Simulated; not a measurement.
# ZnSnN2 (Pna2_1): G0W0 levels on several kinds of atomic data

Aim: G0W0 levels of ZnSnN2 (Pna2_1) at Γ with PAW set soft_1, hard PAW and norm-conserving data.

Program: an electronic-structure code. Level of theory: G0W0 on PBE, plane waves, several kinds of atomic data. Results are calculated unless marked as measured.

## (1) Set-up

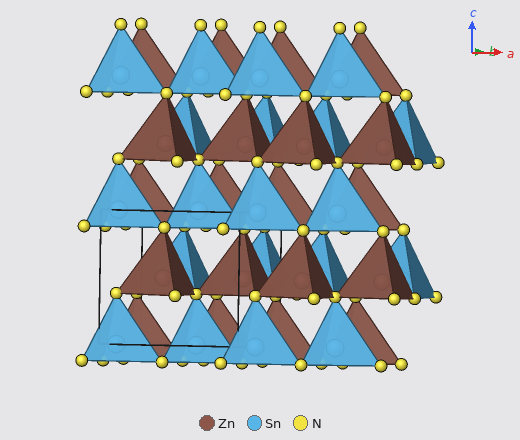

The cell as given, slightly off an axis (zinc brown, tin blue, nitrogen yellow). 2×1×2 cells are drawn. Some periodic images of atoms are drawn too.

Structure file:

```xyz
16
Lattice="5.8543 0.0000 0.0000 0.0000 6.7375 0.0000 0.0000 0.0000 5.4806" Properties=species:S:1:pos:R:3 pbc="T T T"
Zn    3.4134    5.8949    5.4741
Zn    2.4409    0.8426    2.7338
Zn    5.3680    2.5262    2.7338
Zn    0.4863    4.2113    5.4741
Sn    3.4447    2.5270    5.4766
Sn    2.4096    4.2105    2.7363
Sn    5.3368    5.8957    2.7363
Sn    0.5175    0.8418    5.4766
N     3.4095    2.5223    2.0736
N     2.4448    4.2152    4.8139
N     5.3719    5.8910    4.8139
N     0.4824    0.8464    2.0736
N     3.3938    5.9006    2.0473
N     2.4605    0.8369    4.7876
N     5.3876    2.5318    4.7876
N     0.4667    4.2056    2.0473
```

The cell and positions are those that the Materials Project relaxed with its own functionals (PBE, PBE+U or r2SCAN), kept fixed.

## (2) PAW set soft_1 data

G0W0 replaces the xc potential by the self-energy, built once from these orbitals. Only a window of levels is corrected, while the sums run over the empty bands that the input names. This step takes PAW set soft_1 files.

This step: G0W0 on PBE, plane waves, PAW; PAW set soft_1.

Input file input.yaml:

```yaml
crystal:
  lattice:
    - [5.8542731, 0.0, 0.0]
    - [0.0, 6.7374542, 0.0]
    - [0.0, 0.0, 5.48058331]
  atoms:
    - { symbol: Zn, position: [0.58306262, 0.87494525, 0.99881237] }
    - { symbol: Zn, position: [0.41693738, 0.12505475, 0.49881237] }
    - { symbol: Zn, position: [0.91693738, 0.37494525, 0.49881237] }
    - { symbol: Zn, position: [0.08306262, 0.62505475, 0.99881237] }
    - { symbol: Sn, position: [0.58840042, 0.37506264, 0.9992746] }
    - { symbol: Sn, position: [0.41159958, 0.62493736, 0.4992746] }
    - { symbol: Sn, position: [0.91159958, 0.87506264, 0.4992746] }
    - { symbol: Sn, position: [0.08840042, 0.12493736, 0.9992746] }
    - { symbol: "N", position: [0.58239595, 0.37436694, 0.37835473] }
    - { symbol: "N", position: [0.41760405, 0.62563306, 0.87835473] }
    - { symbol: "N", position: [0.91760405, 0.87436694, 0.87835473] }
    - { symbol: "N", position: [0.08239595, 0.12563306, 0.37835473] }
    - { symbol: "N", position: [0.57971582, 0.87578583, 0.37355931] }
    - { symbol: "N", position: [0.42028418, 0.12421417, 0.87355931] }
    - { symbol: "N", position: [0.92028418, 0.37578583, 0.87355931] }
    - { symbol: "N", position: [0.07971582, 0.62421417, 0.37355931] }
kpoints:
  mp_grid: { grid: [2, 2, 2] }
hamiltonian:
  xc: pbe
  pseudopotentials: { kind: paw, paw: { folder: soft_1 } }
scf:
  occupations: { method: fixed }
gw:
  n_empty_bands: 901
  ecut_chi: 150.0
  qp_bands: [v6, c3]
  qp_kpoints: [[0, 0, 0]]
  screening: { model: contour_deformation }
```

Run with:

```bash
dft run input.yaml --threads 2 --pin off --max-ram 92160MiB --backend cuda --events-out ev --progress --plain --runs-dir out --devices 1 --max-vram 13GiB
```

Numbers of over 12 decimals in the logs are rounded to 6 here.

The program printed:

```text
GPUs: using 1 of 1 available (devices: 1).
Engine: dft, x86_64-unknown-linux-gnu
Pseudopotentials: kind: paw
Pseudopotential: Zn, paw, valence charge 12, recommended cutoff 420 eV (normal), soft_1/Zn.paw
Pseudopotential: Sn, paw, valence charge 14, recommended cutoff 420 eV (normal), soft_1/Sn.paw
Pseudopotential: N, paw, valence charge 5, recommended cutoff 420 eV (normal), soft_1/N.paw
Functional definition: PBE
  parameter kappa = 0.804
  parameter beta = 0.066725
  exchange = pbe_x(kappa = kappa, mu = beta*pi^2/3)
  correlation = pbe_c(beta = beta)
device memory: the entry about to start is reckoned to put 3.0 GiB on a device that reports 57.5 GiB free (of which the cap on the GPU budget leaves the run 13.0 GiB)
GPU FFT provider: cuFFT
GPU libraries: cuBLAS 13.8.2, cuFFT 12.4.0, cuSOLVER 12.3.4
Crystal: 16 atoms, lattice volume = 216.170 Å³
Basis set: ecut = 420 eV, 4231 PW (Γ)
Bands: 88, of which v1, the nominal top of the filled ones, is band 72 counted from 1 (71 counted from 0)
Symmetry: 4 space group operations
Space group: Pna21 (ITA 33), of the structure as read, at distance tolerance 6.0e-5 Å
k-points: 8
Non-local potential: Zn, projectors of the file, l = 0: 2, l = 1: 2, l = 2: 3, l = 3: 1
Non-local potential: Sn, projectors of the file, l = 0: 2, l = 1: 2, l = 2: 2, l = 3: 1
Non-local potential: N, projectors of the file, l = 0: 2, l = 1: 2, l = 2: 1
PAW form: soft (Blöchl's): semilocal exchange-correlation on the pseudo side does not see the compensation charge
PAW one-centre angular grid: Zn, 590 points (default); XC on 64 Gauss nodes
PAW one-centre angular grid: Sn, 590 points (default); XC on 64 Gauss nodes
PAW one-centre angular grid: N, 110 points (default); XC on 64 Gauss nodes
Initial density: superposition of atomic densities (chi_scale 0.1, normalization cell, long waves kept (reshape's long-wave potential 0.01 eV rms))
Initial wavefunctions: pseudopotential atomic-orbital guess
GPU buffer pool allocated for 76800 grid points (all kernels)
GPU transforms: local potential and band sums: pruned to the plane-wave sphere, on 40×45×40
Functional: x = pbe(κ = 0.804, μ = 0.219515), c = pbe(β = 0.066725)
SCF iter   1: F=—  HF=-40449.230770 eV  |F-HF|=—  |Δ(HF+E_count)|=         —  Δρ=8.78e-2  dr2=1.99e1  ethr=3.10e-3  ⟨swp⟩=4.5  Hψ=2674  notcnv=0  defer=102
preconditioner: auto → Resta (q_TF=auto, 2.550 Å⁻¹)  ε∞=4.8  [insulator: Δε(μ)=1.084 eV  Ē_g=15.534 eV  n_scr=64 (ndim 8)  ℏωp=30.3 eV  f_vac=0.000  ε∞_Penn≈4.8]
SCF iter   2: F=—  HF=-40444.286905 eV  |F-HF|=—  |Δ(HF+E_count)|=    4.94e0  Δρ=3.27e-2  dr2=1.54e0  ethr=3.10e-3  ⟨swp⟩=3.0  Hψ=1357  notcnv=0  defer=108
SCF iter   3: F=—  HF=-40444.039868 eV  |F-HF|=—  |Δ(HF+E_count)|=   2.47e-1  Δρ=1.75e-2  dr2=5.24e-1  ethr=1.07e-3  ⟨swp⟩=3.0  Hψ=977  notcnv=0  defer=108
SCF iter   4: F=—  HF=-40444.041917 eV  |F-HF|=—  |Δ(HF+E_count)|=   2.05e-3  Δρ=1.08e-2  dr2=1.34e-1  ethr=3.64e-4  ⟨swp⟩=2.0  Hψ=978  notcnv=0  defer=108
SCF iter   5: F=—  HF=-40444.003824 eV  |F-HF|=—  |Δ(HF+E_count)|=   3.81e-2  Δρ=2.35e-3  dr2=9.07e-3  ethr=9.31e-5  ⟨swp⟩=2.0  Hψ=1170  notcnv=0  defer=110
SCF iter   6: F=—  HF=-40444.010771 eV  |F-HF|=—  |Δ(HF+E_count)|=   6.95e-3  Δρ=4.53e-4  dr2=3.75e-4  ethr=6.30e-6  ⟨swp⟩=2.1  Hψ=1060  notcnv=0  defer=110
SCF iter   7: F=—  HF=-40444.011244 eV  |F-HF|=—  |Δ(HF+E_count)|=   4.73e-4  Δρ=2.85e-4  dr2=1.44e-4  ethr=2.61e-7  ⟨swp⟩=2.0  Hψ=1191  notcnv=0  defer=107
SCF iter   8: F=—  HF=-40444.011373 eV  |F-HF|=—  |Δ(HF+E_count)|=   1.30e-4  Δρ=9.48e-5  dr2=1.75e-5  ethr=1.00e-7  ⟨swp⟩=2.0  Hψ=1040  notcnv=0  defer=96
SCF iter   9: F=—  HF=-40444.011379 eV  |F-HF|=—  |Δ(HF+E_count)|=   5.66e-6  Δρ=7.14e-5  dr2=1.20e-5  ethr=1.22e-8  ⟨swp⟩=2.0  Hψ=1042  notcnv=0  defer=78
SCF iter  10: F=—  HF=-40444.011378 eV  |F-HF|=—  |Δ(HF+E_count)|=   1.45e-6  Δρ=1.52e-5  dr2=3.18e-7  ethr=8.36e-9  ⟨swp⟩=2.0  Hψ=798  notcnv=0  defer=78
SCF iter  11: F=-40444.011378 eV  HF=-40444.011378 eV  |F-HF|=1.50e-8  |Δ(HF+E_count)|=   3.57e-7  Δρ=3.38e-6  dr2=1.88e-8  ethr=6.94e-11  ⟨swp⟩=12.2  Hψ=2995  notcnv=0
SCF 1 converged in 11 iterations: F = -40444.011378 eV  dr2 = 1.88e-8
[...]
device memory: the entry about to start is reckoned to put 3.7 GiB (of the 3.8 GiB reckoned in all, the device holds 0.1 GiB already) on a device that reports 57.4 GiB free (of which the cap on the GPU budget leaves the run 12.9 GiB)
NSCF: frozen V_eff on 8 k-points
[...]
device memory: the entry about to start is reckoned to put 5.6 GiB on a device that reports 57.5 GiB free (of which the cap on the GPU budget leaves the run 13.0 GiB)
NSCF: frozen V_eff on 8 k-points
G₀W₀ screening: q 1/8
[... further progress lines ...]
SCF converged after 11 iterations
Free energy (F): -40444.011378 eV
Harris-Foulkes:  -40444.011378 eV  (|F-HF|=1.50e-8)
Internal energy: -40444.011378 eV  (E = F + TS)
E sigma→0 (E₀):  -40444.011378 eV
Fermi energy:    9.822222 eV
--- Per-component energies (eV) ---
  E_band       = -0.301119
  E_kinetic    = 2284.990651
  E_local      = -12747.386280  (includes V_loc(G=0)·N_el)
  E_nonlocal   = 4152.567341
  E_hartree    = 5293.082478
  E_xc         = -1287.051217
  E_vxc        = -1121.395819  (∫ρ·V_xc dr)
  E_paw        = -26106.338726  (= ΣΔE_a)
  E_vpaw       = -3155.243435  (= ΣTr[D̂ρ^β])
  E_aug_tail   = 0.007052  (compensation charges beyond the density's cutoff)
  E_ewald      = -12033.882677
  E_smearing   = -0.000000  (= −TS)
  E_closure    = 0.000000  (closes the sum)
  Σ components = -40444.011378   (vs F -40444.011378, Δ=0.00e0)
--- Band table (eV; the first three rows and the last of 8) ---
  k-point 0: bands = [... 68 lower, 9.0420, 9.7442, 9.7837, 9.8222, 10.0184, 12.6149, 13.5027, 14.1126, ... 12 higher]
  k-point 1: bands = [... 68 lower, 9.3442, 9.3442, 9.3767, 9.3767, 12.3662, 12.3662, 13.2092, 13.2092, ... 12 higher]
  k-point 2: bands = [... 68 lower, 9.2434, 9.2434, 9.4091, 9.4091, 12.1356, 12.1356, 14.4273, 14.4273, ... 12 higher]
  k-point 7: bands = [... 68 lower, 8.4765, 8.4765, 8.6666, 8.6666, 13.4884, 13.4884, 13.5177, 13.5177, ... 12 higher]
--- G₀W₀: contour deformation, 8 samples at zero and on the imaginary axis and 1 off it, 8 q-points, 901 empty bands' worth ---
  eigenvalues of the whole cell's RPA ε∞ on this k-mesh (on a slab, of 1 + 4πα/V) = 541.3835, 727.9972, 1156.1930; static W/v taken at q = 0 is 0.001305
  bands read: the sum over 973 bands ends inside a degenerate multiplet in 7 slots, whose members it reads at an even weight; the widest, k=5: bands 973 to 976 (counted from 1) at 1/4 each
    ik  band        ε_KS         Σx   Σc(E_QP)       V_xc       Z   E_QP_lin       E_QP  E_QP is
     0    67      8.9429   -24.9107     3.9112   -20.5419  0.7068     8.4776     8.4854  root
     0    68      8.9498   -25.2834     3.9736   -20.8336  0.7075     8.4652     8.4736  root
     0    69      9.0420   -25.6174     4.1223   -20.9907  0.7065     8.5278     8.5377  root
     0    70      9.7442   -25.3072     3.5317   -21.4166  0.7110     9.3811     9.3854  root
     0    71      9.7837   -25.8560     3.6311   -21.8521  0.7110     9.4063     9.4110  root
     0    72      9.8222   -25.7375     3.5637   -21.8120  0.7114     9.4562     9.4605  root
     0    73     10.0184   -11.4887    -3.6768   -15.3160  0.7444    10.1697    10.1690  root
     0    74     12.6149   -10.6754    -4.6142   -15.5838  0.7471    12.9116    12.9091  root
     0    75     13.5027   -11.4241    -4.8148   -16.6426  0.7299    13.9119    13.9064  root
```

It took 67 s on 1 × NVIDIA H100 80GB HBM3 (shared by 6 runs) with 2 threads of AMD EPYC 7R13 (Zen 3), shared host; peak memory 2.1 GiB.

Reading the cycles: dr2 is the Hartree energy of the density residual (eV), the measure of convergence; HF is the Harris–Foulkes estimate of the energy, which meets the free energy F at convergence.

Numbers from this step:

* bands summed: 973
* RPA ε∞ on this mesh (eigenvalues): 541.4, 728.0, 1156
* plane waves in the screening matrix: 905
* q-points in the mesh: 8
* least direct G0W0 gap on the computed points: 0.7085 eV

## (3) Hard PAW data

This step: G0W0 on PBE, plane waves, PAW.

input.yaml: that of step 2 with these lines changed.

```diff
@@ -26,3 +26,3 @@
   xc: pbe
-  pseudopotentials: { kind: paw, paw: { folder: soft_1 } }
+  pseudopotentials: { kind: paw, source: dft }
 scf:
```

The program printed:

```text
GPUs: using 1 of 1 available (devices: 1).
[...]
GPU FFT provider: cuFFT
GPU libraries: cuBLAS 13.8.2, cuFFT 12.4.0, cuSOLVER 12.3.4
Crystal: 16 atoms, lattice volume = 216.170 Å³
Basis set: ecut = 870 eV, 12571 PW (Γ)
Bands: 125, of which v1, the nominal top of the filled ones, is band 104 counted from 1 (103 counted from 0)
[... 1 set-up line left out ...]
[...]
k-points: 8
[...]
GPU buffer pool allocated for 233280 grid points (all kernels)
[...]
SCF iter   1: F=—  HF=-71910.244884 eV  |F-HF|=—  |Δ(HF+E_count)|=         —  Δρ=9.95e-2  dr2=2.25e1  ethr=3.10e-3  ⟨swp⟩=4.8  Hψ=2912  notcnv=0  defer=146
[...]
SCF iter  11: F=-71904.383785 eV  HF=-71904.383785 eV  |F-HF|=6.15e-8  |Δ(HF+E_count)|=   3.03e-7  Δρ=7.10e-6  dr2=8.40e-8  ethr=4.81e-11  ⟨swp⟩=10.1  Hψ=4076  notcnv=0
SCF 1 converged in 11 iterations: F = -71904.383785 eV  dr2 = 8.40e-8
[...]
NSCF: frozen V_eff on 8 k-points
[...]
G₀W₀ screening: q 1/8
[... further progress lines ...]
SCF converged after 11 iterations
Free energy (F): -71904.383785 eV
[...]
Internal energy: -71904.383785 eV  (E = F + TS)
E sigma→0 (E₀):  -71904.383785 eV
Fermi energy:    11.655066 eV
[...]
--- Band table (eV; the first three rows and the last of 8) ---
  k-point 0: bands = [... 100 lower, 10.8765, 11.5776, 11.6163, 11.6551, 11.8641, 14.4574, 15.3444, 15.9495, ... 17 higher]
  k-point 1: bands = [... 100 lower, 11.1776, 11.1776, 11.2102, 11.2102, 14.2093, 14.2093, 15.0495, 15.0495, ... 17 higher]
  k-point 2: bands = [... 100 lower, 11.0765, 11.0765, 11.2432, 11.2432, 13.9782, 13.9782, 16.2677, 16.2677, ... 17 higher]
  k-point 7: bands = [... 100 lower, 10.3119, 10.3119, 10.5020, 10.5020, 15.3292, 15.3292, 15.3582, 15.3582, ... 17 higher]
[...]
0    99     10.7775   -24.9087     3.9193   -20.5435  0.7062    10.3238    10.3316  root
     0   100     10.7839   -25.2808     3.9836   -20.8339  0.7067    10.3125    10.3206  root
     0   101     10.8765   -25.6158     4.1341   -20.9914  0.7061    10.3764    10.3862  root
     0   102     11.5776   -25.3192     3.5482   -21.4237  0.7100    11.2262    11.2303  root
     0   103     11.6163   -25.8456     3.6436   -21.8436  0.7102    11.2535    11.2579  root
     0   104     11.6551   -25.7299     3.5763   -21.8055  0.7106    11.3029    11.3069  root
     0   105     11.8641   -11.4444    -3.6993   -15.2900  0.7433    12.0111    12.0104  root
     0   106     14.4574   -10.6583    -4.6210   -15.5738  0.7459    14.7545    14.7519  root
     0   107     15.3444   -11.4097    -4.8246   -16.6386  0.7284    15.7545    15.7486  root
```

The job ended after 1.9 min (1 × NVIDIA H100 80GB HBM3 (shared by 6 runs) with 2 threads; peak memory 3.8 GiB; 3.3 min of CPU time).

This step gave:

- bands summed: 1005
- RPA ε∞ on this mesh (eigenvalues): 478.8, 626.7, 970.6
- plane waves in the screening matrix: 905
- q-points in the mesh: 8
- least direct G0W0 gap on the computed points: 0.7035 eV

## (4) Norm-conserving data

This step: G0W0 on PBE, plane waves, norm-conserving pseudopotentials.

input.yaml: that of step 3 with these lines changed.

```diff
@@ -26,3 +26,3 @@
   xc: pbe
-  pseudopotentials: { kind: paw, source: dft }
+  pseudopotentials: { kind: nc }
 scf:
```

The program printed:

```text
GPUs: using 1 of 1 available (devices: 1).
[...]
GPU FFT provider: cuFFT
GPU libraries: cuBLAS 13.8.2, cuFFT 12.4.0, cuSOLVER 12.3.4
Crystal: 16 atoms, lattice volume = 216.170 Å³
Basis set: ecut = 1240 eV, 21389 PW (Γ)
Bands: 106, of which v1, the nominal top of the filled ones, is band 88 counted from 1 (87 counted from 0)
[... 1 set-up line left out ...]
[...]
k-points: 8
[...]
0    86     10.9130   -25.3030     3.5414   -21.4074  0.7104    10.5545    10.5588  root
     0    87     10.9509   -25.8271     3.6356   -21.8250  0.7105    10.5798    10.5844  root
     0    88     10.9897   -25.7087     3.5679   -21.7851  0.7109    10.6299    10.6341  root
     0    89     11.1955   -11.4582    -3.6975   -15.3021  0.7438    11.3425    11.3419  root
     0    90     13.7882   -10.6634    -4.6238   -15.5821  0.7465    14.0857    14.0831  root
     0    91     14.6752   -11.4160    -4.8227   -16.6462  0.7288    15.0887    15.0827  root
[key lines of the parts left out:]
SCF converged after 11 iterations
Free energy (F): -33936.940013 eV
Fermi energy:    10.989743 eV
```

Elapsed: 94 s, on 1 × NVIDIA H100 80GB HBM3 (shared by 6 runs) with 2 threads; peak memory 5.1 GiB.

Numbers from this step:

```
bands summed                                 : 989
RPA ε∞ on this mesh (eigenvalues)            : 499.2, 651.3, 1017
plane waves in the screening matrix          : 905
least direct G0W0 gap on the computed points : 0.7078 eV
```

## (5) The levels at Γ

PBE levels at Γ, in eV from the top filled level at Γ, which need not be the valence top:

| band | PAW set soft_1 | hard PAW | norm-conserving |
| --- | --- | --- | --- |
| v6 | -0.879 | -0.878 | -0.876 |
| v5 | -0.872 | -0.871 | -0.870 |
| v4 | -0.780 | -0.779 | -0.778 |
| v3 | -0.078 | -0.077 | -0.077 |
| v2 | -0.039 | -0.039 | -0.039 |
| v1 | 0.000 | 0.000 | 0.000 |
| c1 | 0.196 | 0.209 | 0.206 |
| c2 | 2.793 | 2.802 | 2.799 |
| c3 | 3.681 | 3.689 | 3.686 |

G0W0 levels at Γ, in eV from the top filled level at Γ, which need not be the valence top:

| band | PAW set soft_1 | hard PAW | norm-conserving |
| --- | --- | --- | --- |
| v6 | -0.975 | -0.975 | -0.970 |
| v5 | -0.987 | -0.986 | -0.981 |
| v4 | -0.923 | -0.921 | -0.915 |
| v3 | -0.075 | -0.077 | -0.075 |
| v2 | -0.050 | -0.049 | -0.050 |
| v1 | 0.000 | 0.000 | 0.000 |
| c1 | 0.709 | 0.704 | 0.708 |
| c2 | 3.449 | 3.445 | 3.449 |
| c3 | 4.446 | 4.442 | 4.449 |

Times are wall times on 1 × NVIDIA H100 80GB HBM3 (shared by 6 runs) with 2 threads of AMD EPYC 7R13 (Zen 3), shared host, good to a factor of about two.

| data | cutoff (eV) | plane waves | electrons | time | host memory (GiB) |
| --- | --- | --- | --- | --- | --- |
| PAW set soft_1 | 420 | 4231 | 144.0 | 67 s | 2.1 |
| hard PAW | 870 | 12571 | 208.0 | 1.9 min | 3.8 |
| norm-conserving | 1240 | 21389 | 176.0 | 94 s | 5.1 |

## (6) What came out

```json
{"PAW set soft_1": "direct gap at Γ 0.71 eV (start 0.20 eV)", "hard PAW": "direct gap at Γ 0.70 eV (start 0.21 eV)", "norm-conserving": "direct gap at Γ 0.71 eV (start 0.21 eV)", "settings": "2×2×2 mesh, 901 empty bands, screening to 150 eV"}
```

What this shows: Against the hard PAW run, the direct G0W0 gap at Γ differs by +0.01 eV (PAW set soft_1) and +0.004 eV (norm-conserving), and the starting gap by −0.01 and −0.003 eV. The largest difference in any level is +0.01 eV, for c3 on norm-conserving data. All runs share mesh, empty bands and screening cutoff, which are modest; harder data converge more slowly in bands, so part of the differences is basis error. On this mesh the RPA ε∞ passes 90, more than nearly any semiconductor shows; a coarse mesh does this where one point with a narrow direct gap carries much weight. The screening is then too strong, and the G0W0 gap should not be taken as the material's. A d shell, filled or nearly so, lies near the gap. One-shot GW converges very slowly in bands there, not always from below, and on a semilocal start the gap tends to come out low; starts rich in exact exchange can overshoot instead. The many-body steps are scalar-relativistic: spin-orbit coupling is not in them.

[Paths, hosts, dates, memory and timing lines, banners, echoed tables and standing remarks are left out of the program output.]

[Logs are printed without paths, hosts, clocks, repeated set-up lines and the standing remarks that a program may print on its own settings, such as how far it seeks lower states.]

[Runs of the session that timed out or met a known fault of the program may be left out.]

[Cells called generated may have been cut or substituted from an entry of the Crystallography Open Database or the Materials Project.]

[Hosts, paths, dates, database ids (printed as entryN), source tags and the programs' standing remarks are cut or masked in the printed files.]
